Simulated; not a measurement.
## CHClO₂: single-point calculation

CHClO₂, SMILES Cl.O=C=O, computed with RKS r2SCAN-D4/def2-TZVPPD.

The geometry: rigid move from PBE0-D4/def2-TZVP.

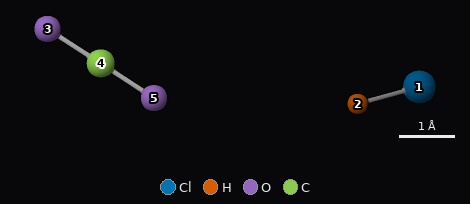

*The structure as given in the input (ball-and-stick view, seen at a tilt; atoms are numbered from 1 in the order of the input).*

Bond lengths as drawn: Cl–H 1.28 Å and C–O 1.15 to 1.16 Å.

Input file
```yaml
crystal:
  periodic: [false, false, false]
  atoms:
    - {symbol: Cl, position_ang: [-0.134244, 0.354039, -2.841108]}
    - {symbol: H, position_ang: [0.020896, -0.156354, -1.675730]}
    - {symbol: O, position_ang: [-0.044319, 0.365696, 4.261967]}
    - {symbol: C, position_ang: [0.080596, -0.139385, 3.232099]}
    - {symbol: O, position_ang: [0.207132, -0.650578, 2.199696]}
basis:
  gaussian: {orbitals: "def2-TZVPPD.json"}
hamiltonian: {xc: r2scan, dispersion: d4}
```

Machine: 2 threads of Arm Neoverse V1, 23 GiB of memory available, shared host.

Launched with:
```bash
dft run in.yaml --threads 2 --pin off --events-out ev --progress --plain --max-ram 5222MiB
```

Log
```
Functional definition: r2SCAN
  name "r2SCAN"
  cite "Furness, Kaplan, Ning, Perdew & Sun, J. Phys. Chem. Lett. 11, 8208 (2020) doi:10.1021/acs.jpclett.0c02405"
  cite "Furness, Kaplan, Ning, Perdew & Sun, J. Phys. Chem. Lett. 11, 9248 (2020) doi:10.1021/acs.jpclett.0c03077"
  parent r2scan
  parameter k0 = 0.174
  parameter k1 = 0.065
  parameter a1 = 4.9479
  exchange = r2scan_x(k0 = k0, k1 = k1, a1 = a1)
  correlation = r2scan_c
925 factors; their error is unknown
mean field evaluation 1: about -17665.9314 eV, gradient 5.4e1 eV
mean field evaluation 2: about -17659.0106 eV, gradient 8.4e1 eV
mean field evaluation 4: about -17670.1977 eV, gradient 1.2e0 eV
mean field evaluation 8: about -17670.1919 eV, gradient 2.3e-1 eV
mean field evaluation 16: about -17670.1919 eV, gradient 4.4e-5 eV
mean field -17670.19189751 eV, -649.3675749473 hartree, gradient 4.4e-5 eV, S^2 0.000000; 0 other end points of the search recorded, 0 dependent functions left out
reference -17670.19192642 eV, -649.3675760097 hartree; 20, 20 occupied and 165, 165 virtual orbitals, 925 factors
Total energy: -17670.20183880 eV, -649.3679402830 hartree
```

Summary

| quantity | value |
| --- | --- |
| outcome | converged |
| total energy | −17670.2018 eV |
| mean-field energy | −17670.1919 eV |
| dispersion energy | −0.0099 eV |
| SCF solution under orbital rotations | stable |
| wall time | 2.8 s (CPU time 5.1 s) |
| peak memory | 0.38 GiB |
